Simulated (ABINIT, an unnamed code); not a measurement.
## GaP (F-43m): elastic constants by linear response

Aim: elastic and dielectric response of GaP (F-43m).

Main program and level: ABINIT 10.8.3; DFT LDA, scalar-relativistic, plane waves, PseudoDojo norm-conserving pseudopotentials.

The experiments to compare with:

“Temperature dependence of the optical phonon reflection band in GaP” (2021, arxiv:2105.06662) quotes from earlier work for GaP, zinc blende (literature value (Refs. 34, 36)): static dielectric constant (static dielectric constant (paper prints symbol eps_inf but compares …) 11.147 [Literature value printed with the symbol eps_inf, but compared with the static constant …]; Raman mode (TO at Gamma) 367.3 cm⁻¹ at 300 K; infrared mode (TO at Gamma) 366.3 ± 0.3 cm⁻¹ at 300 K.

## Step 1: The starting structure

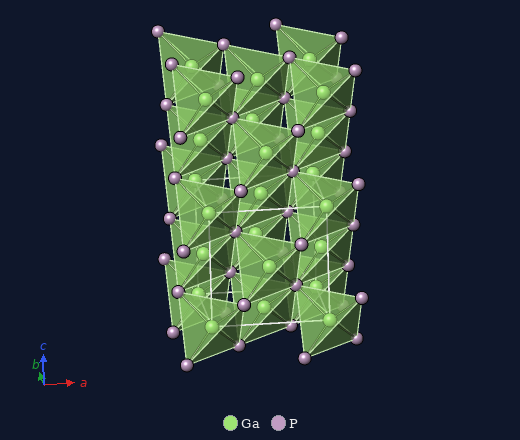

Start, viewed slightly off an axis; gallium green, phosphorus pink. 1×1×2 cells are drawn. This picture shows the conventional cell, with its axes. Some periodic images of atoms are drawn too.

Coordinates:

```cif
data_structure
_symmetry_space_group_name_H-M 'P 1'
_symmetry_Int_Tables_number 1
_cell_length_a 3.8541
_cell_length_b 3.8541
_cell_length_c 3.8541
_cell_angle_alpha 60.000
_cell_angle_beta 60.000
_cell_angle_gamma 60.000
_cell_volume 40.48
loop_
_atom_site_label
_atom_site_type_symbol
_atom_site_fract_x
_atom_site_fract_y
_atom_site_fract_z
_atom_site_occupancy
Ga1 Ga 0.00000 0.00000 0.00000 1
P2 P 0.25000 0.25000 0.25000 1
```

## Step 2: A first look

A first run with smearing and empty bands tells whether the crystal has a gap, which decides between fixed occupations and smearing later on.

probe.abi

```
# ground state
tolvrs 1.0d-08
prtden 1
prtwf 1

# basis, mesh and filling
ecut 44.0
ecutsm 3.0
ngkpt 6 6 6
nshiftk 1
shiftk 0.0 0.0 0.0
istwfk *1
occopt 7
tsmear 0.005
nband 15
nstep 100
diemac 9.0
prtebands 0
prtgsr 0
useylm 1

# cell and atoms
acell 7.283166076 7.283166076 7.283166076
rprim 
    -0.7071067812 0.0 0.7071067812
    0.0 0.7071067812 0.7071067812
    -0.7071067812 0.7071067812 0.0
ntypat 2
znucl 31 15
natom 2
typat 1 2
xred 
    0.0 0.0 0.0
    0.25 0.25 0.25
pp_dirpath "./pseudo"
pseudos "Ga.upf, P.upf"
```

Started as:

```sh
$ OMP_NUM_THREADS=1 mpirun -n 4 abinit probe.abi > probe.log
```

Numbers of over 12 decimals in the logs are rounded to 6 here.

probe.abo, the main output file:

```text
[banners, grids, parts of the stress and lines that vanish by symmetry left out]
- input  file    -> probe.abi
- output file    -> probe.abo
- root for input  files -> probei
[...]
Symmetries : space group F-4 3 m (#216); Bravais cF (face-center cubic)
[...]
mpw =        3839          nfft =       91125          nkpt =          16
[...]
== DATASET  1 ==================================================================
[...]
cutoff_energies: {ecut:  44.0, pawecutdg:  -1.0, }
[...]
ETOT  1  -82.267259066676    -8.227E+01 5.589E-01 5.193E+02
 ETOT  2  -83.271445776363    -1.004E+00 3.231E-02 6.611E+02
 ETOT  3  -83.340850333052    -6.940E-02 5.272E-03 6.526E+01
 ETOT  4  -83.347961385858    -7.111E-03 2.793E-03 2.454E+00
 ETOT  5  -83.348244573658    -2.832E-04 8.867E-04 2.626E-01
[...]
ETOT  9  -83.348277550803    -6.087E-11 2.319E-04 3.727E-08
 ETOT 10  -83.348277550813    -1.027E-11 2.459E-04 5.413E-11
 At SCF step   10       vres2   =  5.41E-11 < tolvrs=  1.00E-08 =>converged.
[...]
sigma(1 1)=  9.80422176E-05  sigma(3 2)=  0.00000000E+00
  sigma(2 2)=  9.80422176E-05  sigma(3 1)=  0.00000000E+00
  sigma(3 3)=  9.80422176E-05  sigma(2 1)=  0.00000000E+00
[...]
convergence: {deltae: -1.027E-11, res2:  5.413E-11, residm:  2.459E-04, diffor: null, }
etotal    :  -8.33482776E+01
[...]
sigma(1 1)=  9.80422176E-05  sigma(3 2)=  0.00000000E+00
  sigma(2 2)=  9.80422176E-05  sigma(3 1)=  0.00000000E+00
  sigma(3 3)=  9.80422176E-05  sigma(2 1)=  0.00000000E+00
[...]
- sigma(1 1)=  2.88450163E+00  sigma(3 2)=  0.00000000E+00
- sigma(2 2)=  2.88450163E+00  sigma(3 1)=  0.00000000E+00
- sigma(3 3)=  2.88450163E+00  sigma(2 1)=  0.00000000E+00
[...]
fcart      1.0211839003E-31 -1.0211839003E-31  3.0635517008E-31
           strten      9.8042217625E-05  9.8042217625E-05  9.8042217625E-05
================================================================================

[key lines of the parts left out:]
pressure_GPa:  -2.8845E+00
```

It took 11 s on 4 MPI ranks of Arm Neoverse V1, shared host; 45 s of CPU time.

Read from the output:

- volume per atom: 20.24 Å³
- pressure: -2.885 GPa
- gap on the k-mesh: 1.498 eV

A gap of 1.5 eV opens on this mesh, so the crystal is taken as an insulator.

## Step 3: Relaxing the cell and atoms

The harmonic expansion needs vanishing forces, and a free crystal bears no stress, so cell and atoms are brought to rest. Stress is more sensitive to the basis than forces are: the last 3 Ha under the cutoff are smoothed with ecutsm.

relax.abi

```
# relaxation
ionmov 2
optcell 2
dilatmx 1.08
ntime 40
tolmxf 1.0d-05
tolvrs 1.0d-14
prtwf 0
prtden 0
chksymtnons 0

# basis, mesh and filling
ecut 44.0
ecutsm 3.0
ngkpt 8 8 8
nshiftk 1
shiftk 0.0 0.0 0.0
istwfk *1
occopt 1
nband 9
nstep 100
diemac 9.0
prtebands 0
prtgsr 0
useylm 1

# cell and atoms
acell 7.283166076 7.283166076 7.283166076
rprim 
    -0.7071067812 0.0 0.7071067812
    0.0 0.7071067812 0.7071067812
    -0.7071067812 0.7071067812 0.0
ntypat 2
znucl 31 15
natom 2
typat 1 2
xred 
    0.0 0.0 0.0
    0.25 0.25 0.25
pp_dirpath "./pseudo"
pseudos "Ga.upf, P.upf"
```

Started as:

```sh
$ OMP_NUM_THREADS=1 mpirun -n 4 abinit relax.abi > relax.log
```

relax.abo, the main output file:

```text
[banners, grids, parts of the stress and lines that vanish by symmetry left out]
- input  file    -> relax.abi
- output file    -> relax.abo
- root for input  files -> relaxi
[...]
Symmetries : space group F-4 3 m (#216); Bravais cF (face-center cubic)
[...]
mpw =        4822          nfft =      110592          nkpt =          29
[...]
== DATASET  1 ==================================================================
[...]
cutoff_energies: {ecut:  44.0, pawecutdg:  -1.0, }
[...]
ETOT  1  -76.308854235543    -7.631E+01 6.410E-01 2.069E+04
 ETOT  2  -79.897173594759    -3.588E+00 1.387E-01 3.842E+04
 ETOT  3  -82.811001265192    -2.914E+00 2.989E-02 6.026E+03
 ETOT  4  -83.053913506149    -2.429E-01 1.747E-03 3.331E+03
 ETOT  5  -83.218887965917    -1.650E-01 1.744E-03 1.450E+03
[...]
At SCF step   17       vres2   =  4.80E-15 < tolvrs=  1.00E-14 =>converged.
[...]
sigma(1 1)=  9.86199726E-05  sigma(3 2)=  0.00000000E+00
  sigma(2 2)=  9.86199726E-05  sigma(3 1)=  0.00000000E+00
  sigma(3 3)=  9.86199726E-05  sigma(2 1)=  0.00000000E+00
[...]
convergence: {deltae:  3.297E-12, res2:  4.802E-15, residm:  8.379E-14, diffor: null, }
etotal    :  -8.33488436E+01
[...]
ETOT  1  -83.347274399887    -8.335E+01 3.192E-03 2.549E+01
[...]
At SCF step   11       vres2   =  2.43E-15 < tolvrs=  1.00E-14 =>converged.
[...]
sigma(1 1)=  7.49252903E-05  sigma(3 2)=  0.00000000E+00
  sigma(2 2)=  7.49252903E-05  sigma(3 1)=  0.00000000E+00
  sigma(3 3)=  7.49252903E-05  sigma(2 1)=  0.00000000E+00
[...]
convergence: {deltae: -1.748E-12, res2:  2.434E-15, residm:  1.729E-17, diffor: null, }
etotal    :  -8.33490537E+01
[...]
ETOT  1  -83.333229438627    -8.333E+01 3.791E-02 2.346E+02
[...]
At SCF step   12       vres2   =  1.66E-17 < tolvrs=  1.00E-14 =>converged.
[...]
sigma(1 1)= -4.08445958E-06  sigma(3 2)=  0.00000000E+00
  sigma(2 2)= -4.08445958E-06  sigma(3 1)=  0.00000000E+00
  sigma(3 3)= -4.08445958E-06  sigma(2 1)=  0.00000000E+00
[...]
convergence: {deltae:  2.231E-12, res2:  1.664E-17, residm:  2.381E-18, diffor: null, }
etotal    :  -8.33493188E+01
[...]
ETOT  1  -83.349277194974    -8.335E+01 5.718E-09 6.147E-01
[...]
At SCF step   10       vres2   =  2.14E-15 < tolvrs=  1.00E-14 =>converged.
[...]
sigma(1 1)=  1.50556623E-07  sigma(3 2)=  0.00000000E+00
  sigma(2 2)=  1.50556623E-07  sigma(3 1)=  0.00000000E+00
  sigma(3 3)=  1.50556623E-07  sigma(2 1)=  0.00000000E+00
[...]
convergence: {deltae: -2.387E-12, res2:  2.138E-15, residm:  1.426E-18, diffor: null, }
etotal    :  -8.33493195E+01
[...]
ETOT  1  -83.349319472122    -8.335E+01 8.053E-10 7.775E-04
[...]
ETOT  7  -83.349319525652     4.206E-12 5.192E-17 1.979E-13
 ETOT  8  -83.349319525653    -8.527E-14 1.446E-18 7.339E-15
 At SCF step    8       vres2   =  7.34E-15 < tolvrs=  1.00E-14 =>converged.
[...]
sigma(1 1)=  2.83093120E-10  sigma(3 2)=  0.00000000E+00
  sigma(2 2)=  2.83093122E-10  sigma(3 1)=  0.00000000E+00
  sigma(3 3)=  2.83093118E-10  sigma(2 1)=  0.00000000E+00
[...]
convergence: {deltae: -8.527E-14, res2:  7.339E-15, residm:  1.446E-18, diffor: null, }
etotal    :  -8.33493195E+01
[...]
At Broyd/MD step   5, gradients are converged :
[...]
sigma(1 1)=  2.83093120E-10  sigma(3 2)=  0.00000000E+00
  sigma(2 2)=  2.83093122E-10  sigma(3 1)=  0.00000000E+00
  sigma(3 3)=  2.83093118E-10  sigma(2 1)=  0.00000000E+00
[...]
- sigma(1 1)=  8.32888715E-06  sigma(3 2)=  0.00000000E+00
- sigma(2 2)=  8.32888720E-06  sigma(3 1)=  0.00000000E+00
- sigma(3 3)=  8.32888710E-06  sigma(2 1)=  0.00000000E+00
[...]
fcart     -0.0000000000E+00 -0.0000000000E+00 -0.0000000000E+00
           strten      2.8309312013E-10  2.8309312186E-10  2.8309311839E-10
================================================================================

[key lines of the parts left out:]
pressure_GPa:  -8.3289E-06
Total energy (etotal) [Ha]= -8.33493195256525E+01
```

Run time: 60 s. Hardware: 4 MPI ranks; 4 min of CPU time.

Relaxation path:

| step | energy less that of the first step (eV) | largest force (eV/Å) | volume (Å³) |
| --- | --- | --- | --- |
| 1 | 0.0000 | 0.0000 | 40.48 |
| 2 | -0.0057 | 0.0000 | 40.12 |
| 3 | -0.0129 | 0.0000 | 39.04 |
| 4 | -0.0129 | 0.0000 | 39.10 |
| 5 | -0.0129 | 0.0000 | 39.10 |

| conventional cell, symmetrised | before | after | change |
| --- | --- | --- | --- |
| a (Å) | 5.450 | 5.388 | -1.2 % |
| b (Å) | 5.450 | 5.388 | -1.2 % |
| c (Å) | 5.450 | 5.388 | -1.2 % |
| volume (Å³/atom) | 20.24 | 19.55 | -3.4 % |

Final coordinates:

```cif
data_structure
_symmetry_space_group_name_H-M 'P 1'
_symmetry_Int_Tables_number 1
_cell_length_a 3.8096
_cell_length_b 3.8096
_cell_length_c 3.8096
_cell_angle_alpha 60.000
_cell_angle_beta 60.000
_cell_angle_gamma 60.000
_cell_volume 39.10
loop_
_atom_site_label
_atom_site_type_symbol
_atom_site_fract_x
_atom_site_fract_y
_atom_site_fract_z
_atom_site_occupancy
Ga1 Ga 0.00000 0.00000 0.00000 1
P2 P 0.25000 0.25000 0.25000 1
```

This step gave:

* volume per atom: 19.55 Å³
* pressure: -8.33e-6 GPa

The volume changes by -3.4 % in this run and stands -3.4 % from the first cell.

## Step 4: Self-consistent run for the response

The response is built on these wavefunctions, so the potential is converged far more tightly than an energy would need. The mesh is shifted off Γ, since shifted meshes converge sums over the zone faster. ecutsm smooths the kinetic energy at the cutoff, which the strain response needs since the basis changes with the cell.

gs.abi

```
# ground state
tolvrs 1.0d-16
prtden 1
prtwf 1

# basis, mesh and filling
ecut 44.0
ecutsm 3.0
ngkpt 6 6 6
nshiftk 4
shiftk 
    0.5 0.5 0.5
    0.5 0.0 0.0
    0.0 0.5 0.0
    0.0 0.0 0.5
istwfk *1
occopt 1
nband 9
nstep 100
diemac 9.0
prtebands 0
prtgsr 0
useylm 1

# cell and atoms
acell 7.199113972 7.199113972 7.199113972
rprim 
    -0.7071067812 0.0 0.7071067812
    0.0 0.7071067812 0.7071067812
    -0.7071067812 0.7071067812 0.0
ntypat 2
znucl 31 15
natom 2
typat 1 2
xred 
    0.0 0.0 0.0
    0.25 0.25 0.25
pp_dirpath "./pseudo"
pseudos "Ga.upf, P.upf"
```

Started as:

```sh
$ OMP_NUM_THREADS=1 mpirun -n 4 abinit gs.abi > gs.log
```

gs.abo, the main output file:

```text
[banners, grids, parts of the stress and lines that vanish by symmetry left out]
- input  file    -> gs.abi
- output file    -> gs.abo
- root for input  files -> gsi
[...]
Symmetries : space group F-4 3 m (#216); Bravais cF (face-center cubic)
[...]
mpw =        3695          nfft =       91125          nkpt =          28
[...]
== DATASET  1 ==================================================================
[...]
cutoff_energies: {ecut:  44.0, pawecutdg:  -1.0, }
[...]
ETOT  1  -76.780730818557    -7.678E+01 5.756E-01 1.596E+04
 ETOT  2  -80.224531713917    -3.444E+00 2.392E-01 2.933E+04
 ETOT  3  -82.861058900448    -2.637E+00 2.697E-02 4.622E+03
 ETOT  4  -83.068278694244    -2.072E-01 8.852E-04 2.678E+03
 ETOT  5  -83.227899415150    -1.596E-01 6.175E-04 1.143E+03
[...]
ETOT 16  -83.349421906948    -5.429E-12 3.862E-16 2.127E-14
 ETOT 17  -83.349421906939     8.754E-12 1.010E-16 6.590E-17
 At SCF step   17       vres2   =  6.59E-17 < tolvrs=  1.00E-16 =>converged.
[...]
sigma(1 1)= -1.47910002E-07  sigma(3 2)=  0.00000000E+00
  sigma(2 2)= -1.47910002E-07  sigma(3 1)=  0.00000000E+00
  sigma(3 3)= -1.47910002E-07  sigma(2 1)=  0.00000000E+00
[...]
convergence: {deltae:  8.754E-12, res2:  6.590E-17, residm:  1.010E-16, diffor: null, }
etotal    :  -8.33494219E+01
[...]
sigma(1 1)= -1.47910002E-07  sigma(3 2)=  0.00000000E+00
  sigma(2 2)= -1.47910002E-07  sigma(3 1)=  0.00000000E+00
  sigma(3 3)= -1.47910002E-07  sigma(2 1)=  0.00000000E+00
[...]
- sigma(1 1)= -4.35166251E-03  sigma(3 2)=  0.00000000E+00
- sigma(2 2)= -4.35166251E-03  sigma(3 1)=  0.00000000E+00
- sigma(3 3)= -4.35166251E-03  sigma(2 1)=  0.00000000E+00
[...]
fcart     -0.0000000000E+00 -0.0000000000E+00 -0.0000000000E+00
           strten     -1.4791000232E-07 -1.4791000232E-07 -1.4791000232E-07
================================================================================

[key lines of the parts left out:]
pressure_GPa:   4.3517E-03
```

It took 17 s on 4 MPI ranks.

This step gave:

* pressure: 0.004352 GPa

The cell stands at 0.0044 GPa, close enough for phonons.

## Step 5: The gap at rest

Empty bands on the ground state's density check that the gap assumed so far is there in this cell.

gap.abi

```
# empty bands on the ground state's density
iscf -2
getden_filepath "gso_DEN"
tolwfr 1.0d-12
nbdbuf 2
prtwf 0

# basis, mesh and filling
ecut 44.0
ecutsm 3.0
ngkpt 12 12 12
nshiftk 1
shiftk 0.0 0.0 0.0
istwfk *1
occopt 1
nband 13
nstep 100
diemac 9.0
prtebands 0
prtgsr 0
useylm 1

# cell and atoms
acell 7.199113972 7.199113972 7.199113972
rprim 
    -0.7071067812 0.0 0.7071067812
    0.0 0.7071067812 0.7071067812
    -0.7071067812 0.7071067812 0.0
ntypat 2
znucl 31 15
natom 2
typat 1 2
xred 
    0.0 0.0 0.0
    0.25 0.25 0.25
pp_dirpath "./pseudo"
pseudos "Ga.upf, P.upf"
```

Started as:

```sh
$ OMP_NUM_THREADS=1 mpirun -n 4 abinit gap.abi > gap.log
```

gap.abo, the main output file:

```text
[banners, grids, parts of the stress and lines that vanish by symmetry left out]
- input  file    -> gap.abi
- output file    -> gap.abo
- root for input  files -> gapi
[...]
Symmetries : space group F-4 3 m (#216); Bravais cF (face-center cubic)
[...]
mpw =        3708          nfft =       91125          nkpt =          72
[...]
== DATASET  1 ==================================================================
[...]
cutoff_energies: {ecut:  44.0, pawecutdg:  -1.0, }
[...]
-outvars: echo values of variables after computation
            acell      7.1991139720E+00  7.1991139720E+00  7.1991139720E+00 Bohr
================================================================================
```

Wall time 23 s (4 MPI ranks).

Read from the output:

* gap on the k-mesh: 1.393 eV

In this cell the gap on the mesh is 1.4 eV, indirect (smallest direct 1.9 eV), so fixed occupations hold.

(Part 1 of 4 ends here.)

[Host names and launcher messages were left out of these logs when they were recorded.]

[Logs are printed without paths, hosts, clocks, repeated set-up lines and the standing remarks that a program may print on its own settings, such as how far it seeks lower states.]

[Hosts, paths, dates, database ids (printed as entryN), source tags and the programs' standing remarks are cut or masked in the printed files.]
